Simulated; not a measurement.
```yaml
crystal:
  lattice:
    - [3.66974, 0.00000, 0.00000]
    - [-1.83487, 3.17809, 0.00000]
    - [0.00000, 0.00000, 33.32426]
  atoms:
    - { symbol: S, position: [0.66667, 0.33333, 0.20644] }
    - { symbol: Sn, position: [0.00000, 0.00000, 0.25091] }
    - { symbol: S, position: [0.33333, 0.66667, 0.29529] }
    - { symbol: S, position: [0.66667, 0.33333, 0.38002] }
    - { symbol: Sn, position: [0.00000, 0.00000, 0.42433] }
    - { symbol: S, position: [0.33333, 0.66667, 0.46880] }
```

Method: DFT PBE+D3(BJ), scalar-relativistic, plane waves, PAW.

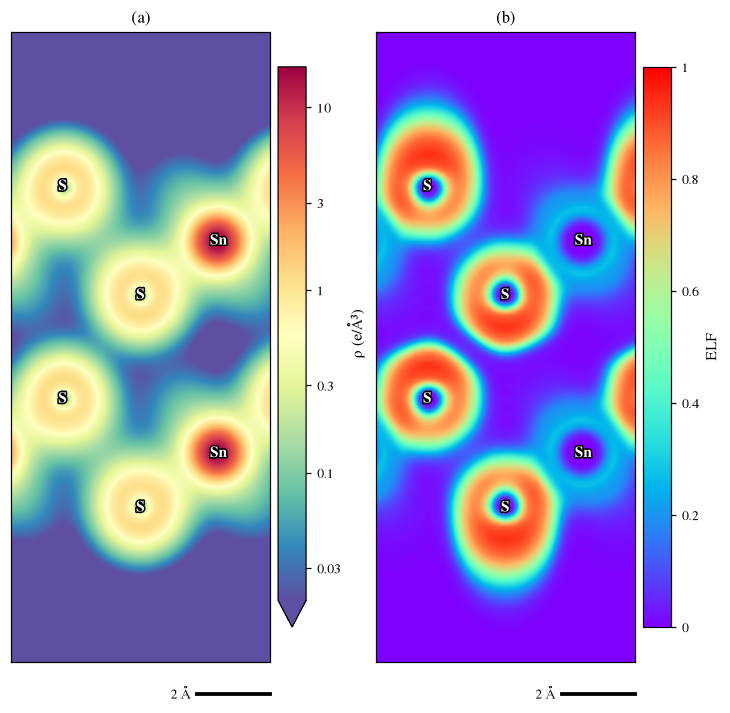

SnS2 (slab). (a) valence charge density (pseudo); (b) electron localisation function on the (110) plane of the calculation cell, a cut from vacuum to vacuum.

The density is the valence pseudo-density of a PAW calculation; it isn't the true density close to the nuclei.

> What do the fields say about this system?

The section cuts through S and Sn sites. Sn–S (2.58 Å): ρ at the midpoint is about 0.44 e/Å³; the ELF peaks at about 0.85 in the valence shell of S, 0.8 Å from its nucleus, and is about 0.55 at the midpoint. The density dies away to nearly zero in the vacuum. The ELF also peaks beside S, away from the bonds: lone-pair regions.

> Does the calculation give a band gap?

It is gapped, with a Kohn–Sham gap of 1.5 eV on the k-point mesh (the band edges may lie off the mesh, which would make the gap smaller).

Timing: the PBE+D3(BJ) single point behind this (6 atoms in its input) took 7.2 s of wall time on 4 threads of Arm Neoverse V2, with a peak memory of 0.71 GiB. Command: `dft run input.yaml --threads 4 --pin off --max-ram 10240MiB --backend cpu --events-out ev --progress --plain --runs-dir out`. The host was shared, so the time is rough. The program was a development build.
